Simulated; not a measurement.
# BGe+ (triplet): wave-function methods side by side, cc-pVDZ

How much of the correlation energy of BGe+ (triplet) does each wave-function method recover here?

Program: an electronic-structure code, Gaussian basis. Level of theory: cc-pVDZ, core rule «outside noble gas», up to 15 orbitals frozen. These are calculated values, not measurements.

To be run: UHF; CCSD(T) on ROHF; CCSD(T) on UHF; BCCD(T) on ROHF; CISD; CCSDT(Q) on ROHF; CCSDT(Q) on UHF; CISDTQ; CASSCF and MRCISD+Q, 6 electrons in 8 orbitals; CASSCF and NEVPT2, 6 electrons in 8 orbitals; Full CI.

11 further runs of the same task are left out: 5 that didn't finish, 6 set aside as unsound or not needed.

**1. The geometry**

The geometry is a PBE0/def2-TZVP stationary point (not a proven minimum). No spin-orbit coupling is included. The filled d shell of Ge may be among the frozen orbitals whatever the setting's name suggests; the logs give the count.

2 atoms, charge 1, spin multiplicity 3.

Atoms are counted from 1 here; the program's logs count them from 0.

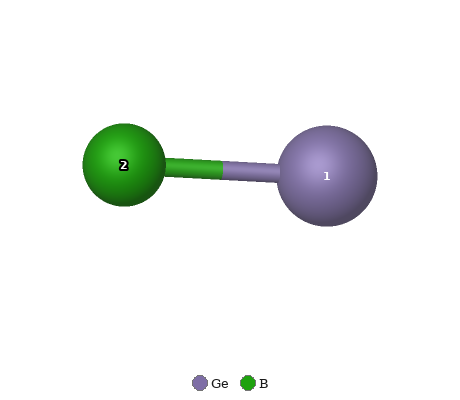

The geometry (germanium purple, boron green); atoms are numbered from 1 in the order of the file.

In the tables R marks a restricted open-shell determinant and U an unrestricted one; 'valence' is the active space of 6 electrons in 8 orbitals; energies count from the table's Hartree-Fock row.

**2. UHF**

File in.yaml:

```yaml
crystal:
  periodic: [false, false, false]
  atoms:
    - {symbol: Ge, position_ang: [0.000000, 0.000000, 0.000000]}
    - {symbol: B, position_ang: [0.000000, 0.000000, 2.178800]}
basis:
  gaussian: {orbitals: cc-pVDZ}
total_charge: 1
magnetization: {spin_polarized: true, initial_magnetization: 2}
hamiltonian: {xc: hf}
output: {orbitals: {seedname: orbitals}}
```

Launch:

```console
$ dft run in.yaml --threads 1 --pin off --events-out ev --progress --plain --max-ram 2393MiB
```

Output:

```text
Functional definition: HF
  name "HF"
  cite "Fock, Z. Phys. 61, 126 (1930) doi:10.1007/BF01340294"
  parent pbe
  exchange = exact_x
  correlation = 0
462 factors; integrals over basis functions are off by at most 7.8e-4 eV
mean field evaluation 1: about -57131.7884 eV, gradient 4.2e0 eV
mean field evaluation 2: about -57131.8235 eV, gradient 4.2e0 eV
mean field evaluation 4: about -57132.0373 eV, gradient 6.9e-1 eV
mean field evaluation 8: about -57132.0743 eV, gradient 3.0e-1 eV
mean field evaluation 16: about -57132.2620 eV, gradient 4.8e-1 eV
mean field evaluation 32: about -57133.1521 eV, gradient 1.3e-5 eV
mean field evaluation 64: about -57132.6645 eV, gradient 1.5e0 eV
mean field evaluation 96: about -57131.2922 eV, gradient 5.6e0 eV
mean field evaluation 128: about -57129.3209 eV, gradient 5.6e0 eV
mean field evaluation 160: about -57125.7647 eV, gradient 1.8e1 eV
mean field evaluation 192: about -57132.1197 eV, gradient 3.1e0 eV
mean field evaluation 224: about -57132.0519 eV, gradient 1.5e-3 eV
mean field evaluation 256: about -57133.1139 eV, gradient 9.7e-1 eV
mean field -57133.15206953 eV, -2099.6046123139 hartree, gradient 7.1e-6 eV, S^2 2.019379; 5 other end points of the search recorded, 0 dependent functions left out
reference -57133.15206953 eV, -2099.6046123139 hartree; 19, 17 occupied and 22, 24 virtual orbitals, 462 factors
Total energy: -57133.15206953 eV, -2099.6046123139 hartree
```

It took 1.6 s on 1 thread of Arm Neoverse V2, shared host.

From the report: ⟨S²⟩ of the determinant 2.019 (pure triplet: 2.00).

**3. CCSD(T) on ROHF**

File in.yaml:

```yaml
crystal:
  periodic: [false, false, false]
  atoms:
    - {symbol: Ge, position_ang: [0.000000, 0.000000, 0.000000]}
    - {symbol: B, position_ang: [0.000000, 0.000000, 2.178800]}
basis:
  gaussian: {orbitals: cc-pVDZ}
total_charge: 1
magnetization: {spin_polarized: false, initial_magnetization: 2}
correlation: {method: ccsd_t, electrons: outside_noble_gas}
output: {forces: true}
```

The command is unchanged.

Output, shortened:

```text
Functional definition: HF
  name "HF"
  cite "Fock, Z. Phys. 61, 126 (1930) doi:10.1007/BF01340294"
  parent pbe
[...]
462 factors; integrals over basis functions are off by at most 7.8e-4 eV
[...]
mean field -57133.03420884 eV, -2099.6002810133 hartree, gradient 2.2e-6 eV, S^2 2.000000; 18 other end points of the search recorded, 0 dependent functions left out
[...]
determinant -57133.03420884 eV, -2099.6002810133 hartree, with singles and doubles -57136.36027333 eV, -2099.7225116290 hartree
determinant -57132.01074490 eV, -2099.5626694074 hartree, with singles and doubles -57135.89038789 eV, -2099.7052436574 hartree
determinant -57131.98818319 eV, -2099.5618402797 hartree, with singles and doubles -57135.89578651 eV, -2099.7054420530 hartree
determinant -57130.56354812 eV, -2099.5094859065 hartree, with singles and doubles -57133.89987221 eV, -2099.6320935554 hartree
[...]
determinant -57131.98818319 eV, -2099.5618402797 hartree, with singles and doubles -57135.89587566 eV, -2099.7054453292 hartree
15 core orbitals not correlated: weight in the atoms' cores, before any rotation towards them, 1.000 or more for the frozen orbitals, at most 0.000 for the correlated occupied ones
reference -57133.03420884 eV, -2099.6002810133 hartree; 4, 2 occupied and 22, 24 virtual orbitals, 462 factors
second order -2.35285799 eV of doubles, -0.05950843 eV of singles
cycle   1  -3.32686446 eV  change    6.4e-6 eV  update   3.6e-6
[...]
cycle   4  -3.32686291 eV  change   -1.6e-6 eV  update   4.0e-7
perturbative correction -0.13354857 eV, -0.0049078196 hartree
[...]
Total energy: -57136.49462032 eV, -2099.7274487897 hartree
Atom 0 at     0.000000     0.000000     0.000000 Å, force     0.000000     0.000000    -0.466796 eV/Å
Atom 1 at     0.000000     0.000000     2.178800 Å, force    -0.000000     0.000000     0.466796 eV/Å
Dipole moment:     0.000000    -0.000000     0.373575 e Å
```

It took 5.5 s on 1 thread of Arm Neoverse V2, shared host.

From the report: correlation -3.4604 eV; T1 0.044; largest double amplitude 0.11.

**4. CCSD(T) on UHF**

Changes to in.yaml since step 3:

```diff
@@ -8,3 +8,3 @@
 total_charge: 1
-magnetization: {spin_polarized: false, initial_magnetization: 2}
+magnetization: {spin_polarized: true, initial_magnetization: 2}
 correlation: {method: ccsd_t, electrons: outside_noble_gas}
```

Launched as before.

Output, shortened:

```text
Functional definition: HF
  name "HF"
  cite "Fock, Z. Phys. 61, 126 (1930) doi:10.1007/BF01340294"
  parent pbe
[...]
462 factors; integrals over basis functions are off by at most 7.8e-4 eV
[...]
mean field -57133.15206953 eV, -2099.6046123139 hartree, gradient 2.2e-6 eV, S^2 2.019379; 17 other end points of the search recorded, 0 dependent functions left out
determinant -57133.15206953 eV, -2099.6046123139 hartree, with singles and doubles -57136.37668392 eV, -2099.7231147070 hartree
determinant -57132.29371286 eV, -2099.5730682882 hartree, with singles and doubles -57135.83245418 eV, -2099.7031146327 hartree
determinant -57132.21725411 eV, -2099.5702584809 hartree, with singles and doubles -57135.84043706 eV, -2099.7034079984 hartree
determinant -57132.05186534 eV, -2099.5641805557 hartree, with singles and doubles -57135.90269202 eV, -2099.7056958259 hartree
[...]
determinant -57132.05186534 eV, -2099.5641805557 hartree, with singles and doubles -57135.90484855 eV, -2099.7057750769 hartree
15 core orbitals not correlated: weight in the atoms' cores, before any rotation towards them, 1.000 or more for the frozen orbitals, at most 0.000 for the correlated occupied ones
reference -57133.15206953 eV, -2099.6046123139 hartree; 4, 2 occupied and 22, 24 virtual orbitals, 462 factors
second order -2.28938497 eV of doubles, -0.00000000 eV of singles
cycle   1  -3.22434044 eV  change   -5.9e-7 eV  update   1.8e-6
[...]
cycle   5  -3.22433881 eV  change    7.0e-8 eV  update   9.0e-8
perturbative correction -0.12374359 eV, -0.0045474931 hartree
[...]
Total energy: -57136.50015193 eV, -2099.7276520728 hartree
Atom 0 at     0.000000     0.000000     0.000000 Å, force     0.000000    -0.000000    -0.456977 eV/Å
Atom 1 at     0.000000     0.000000     2.178800 Å, force    -0.000000     0.000000     0.456978 eV/Å
Dipole moment:     0.000000    -0.000000     0.371032 e Å
```

Wall time 8 s (1 thread of Arm Neoverse V2, shared host).

From the report: ⟨S²⟩ of the determinant 2.019 (pure triplet: 2.00); correlation -3.3481 eV; T1 0.035; largest double amplitude 0.11.

**5. BCCD(T) on ROHF**

File in.yaml:

```yaml
crystal:
  periodic: [false, false, false]
  atoms:
    - {symbol: Ge, position_ang: [0.000000, 0.000000, 0.000000]}
    - {symbol: B, position_ang: [0.000000, 0.000000, 2.178800]}
basis:
  gaussian: {orbitals: cc-pVDZ}
total_charge: 1
magnetization: {spin_polarized: false, initial_magnetization: 2}
correlation: {method: bccd_t, electrons: outside_noble_gas}
```

The command is unchanged.

Output, shortened:

```text
Functional definition: HF
  name "HF"
  cite "Fock, Z. Phys. 61, 126 (1930) doi:10.1007/BF01340294"
  parent pbe
[...]
462 factors; integrals over basis functions are off by at most 7.8e-4 eV
[...]
mean field -57133.03420884 eV, -2099.6002810133 hartree, gradient 2.2e-6 eV, S^2 2.000000; 18 other end points of the search recorded, 0 dependent functions left out
[...]
determinant -57133.03420884 eV, -2099.6002810133 hartree, with singles and doubles -57136.36027333 eV, -2099.7225116290 hartree
determinant -57132.01074490 eV, -2099.5626694074 hartree, with singles and doubles -57135.89038789 eV, -2099.7052436574 hartree
determinant -57131.98818319 eV, -2099.5618402797 hartree, with singles and doubles -57135.89578651 eV, -2099.7054420530 hartree
determinant -57130.56354812 eV, -2099.5094859065 hartree, with singles and doubles -57133.89987221 eV, -2099.6320935554 hartree
[...]
determinant -57133.03420884 eV, -2099.6002810133 hartree, with singles and doubles -57136.36107973 eV, -2099.7225412635 hartree
determinant -57132.01074490 eV, -2099.5626694074 hartree, with singles and doubles -57135.89222036 eV, -2099.7053109996 hartree
determinant -57131.98818319 eV, -2099.5618402797 hartree, with singles and doubles -57135.89587566 eV, -2099.7054453292 hartree
15 core orbitals not correlated: weight in the atoms' cores, before any rotation towards them, 1.000 or more for the frozen orbitals, at most 0.000 for the correlated occupied ones
reference -57133.03420884 eV, -2099.6002810133 hartree; 4, 2 occupied and 22, 24 virtual orbitals, 462 factors
second order -2.35285799 eV of doubles, -0.05950843 eV of singles
cycle   1  -3.33621884 eV  change   -9.3e-3 eV  update   1.4e-2
[...]
cycle  11  -3.32922049 eV  change    2.7e-6 eV  update   4.1e-6
perturbative correction -0.13189423 eV, -0.0048470234 hartree
Total energy: -57136.49532355 eV, -2099.7274746331 hartree
```

It took 4.8 s on 1 thread of Arm Neoverse V2, shared host.

From the report: correlation -3.4611 eV; largest double amplitude 0.11.

**6. CISD**

Changes to in.yaml since step 5:

```diff
@@ -9,2 +9,2 @@
 magnetization: {spin_polarized: false, initial_magnetization: 2}
-correlation: {method: bccd_t, electrons: outside_noble_gas}
+correlation: {active_space: {ras: {orbitals: [2, 2, 22], electrons: 6, max_holes: 2, max_particles: 2}, fixed_orbitals: true}}
```

Same command.

Output, shortened:

```text
Functional definition: HF
  name "HF"
  cite "Fock, Z. Phys. 61, 126 (1930) doi:10.1007/BF01340294"
  parent pbe
[...]
462 factors; integrals over basis functions are off by at most 7.8e-4 eV
[...]
mean field -57133.03420884 eV, -2099.6002810133 hartree, gradient 2.2e-6 eV, S^2 2.000000; 14 other end points of the search recorded, 0 dependent functions left out
reference -57133.03420884 eV, -2099.6002810133 hartree; 19, 17 occupied and 22, 24 virtual orbitals, 462 factors
state -57136.23362181 eV, -2099.7178572712 hartree
Total energy: -57136.23362181 eV, -2099.7178572712 hartree
```

It took 2.1 s on 1 thread of Arm Neoverse V2, shared host.

From the report: 5,296 determinants.

**7. CCSDT(Q) on ROHF**

Changes to in.yaml since step 6:

```diff
@@ -9,2 +9,2 @@
 magnetization: {spin_polarized: false, initial_magnetization: 2}
-correlation: {active_space: {ras: {orbitals: [2, 2, 22], electrons: 6, max_holes: 2, max_particles: 2}, fixed_orbitals: true}}
+correlation: {method: ccsdt_q, electrons: outside_noble_gas}
```

Same command.

Output, shortened:

```text
Functional definition: HF
  name "HF"
  cite "Fock, Z. Phys. 61, 126 (1930) doi:10.1007/BF01340294"
  parent pbe
[...]
768 factors; integrals over basis functions are off by at most 1.7e-7 eV
[...]
mean field -57133.03424043 eV, -2099.6002821742 hartree, gradient 2.0e-6 eV, S^2 2.000000; 16 other end points of the search recorded, 0 dependent functions left out
[...]
determinant -57133.03424043 eV, -2099.6002821742 hartree, with singles and doubles -57136.36030479 eV, -2099.7225127852 hartree
determinant -57132.01078487 eV, -2099.5626708763 hartree, with singles and doubles -57135.89042498 eV, -2099.7052450206 hartree
determinant -57131.98822405 eV, -2099.5618417812 hartree, with singles and doubles -57135.89582128 eV, -2099.7054433308 hartree
determinant -57130.56358614 eV, -2099.5094873040 hartree, with singles and doubles -57133.89991358 eV, -2099.6320950759 hartree
[...]
determinant -57133.03424043 eV, -2099.6002821742 hartree, with singles and doubles -57136.36111132 eV, -2099.7225424245 hartree
determinant -57132.01078487 eV, -2099.5626708763 hartree, with singles and doubles -57135.89225574 eV, -2099.7053122999 hartree
determinant -57131.98822405 eV, -2099.5618417812 hartree, with singles and doubles -57135.89591102 eV, -2099.7054466289 hartree
[...]
15 core orbitals not correlated: weight in the atoms' cores, before any rotation towards them, 1.000 or more for the frozen orbitals, at most 0.000 for the correlated occupied ones
reference -57133.03424043 eV, -2099.6002821742 hartree; 4, 2 occupied and 22, 24 virtual orbitals, 768 factors
second order -2.35286100 eV of doubles, -0.05950825 eV of singles
cycle   1  -2.96609397 eV  change   -5.5e-1 eV  update   8.8e-2
[...]
cycle  19  -3.50402927 eV  change   -5.0e-7 eV  update   4.0e-7
perturbative correction -0.00641054 eV, -0.0002355830 hartree
Total energy: -57136.54468023 eV, -2099.7292884576 hartree
```

Wall time 7.5 s (1 thread of Arm Neoverse V2, shared host).

From the report: correlation -3.5104 eV; T1 0.048; largest double amplitude 0.13.

[end of part 1 of 2]
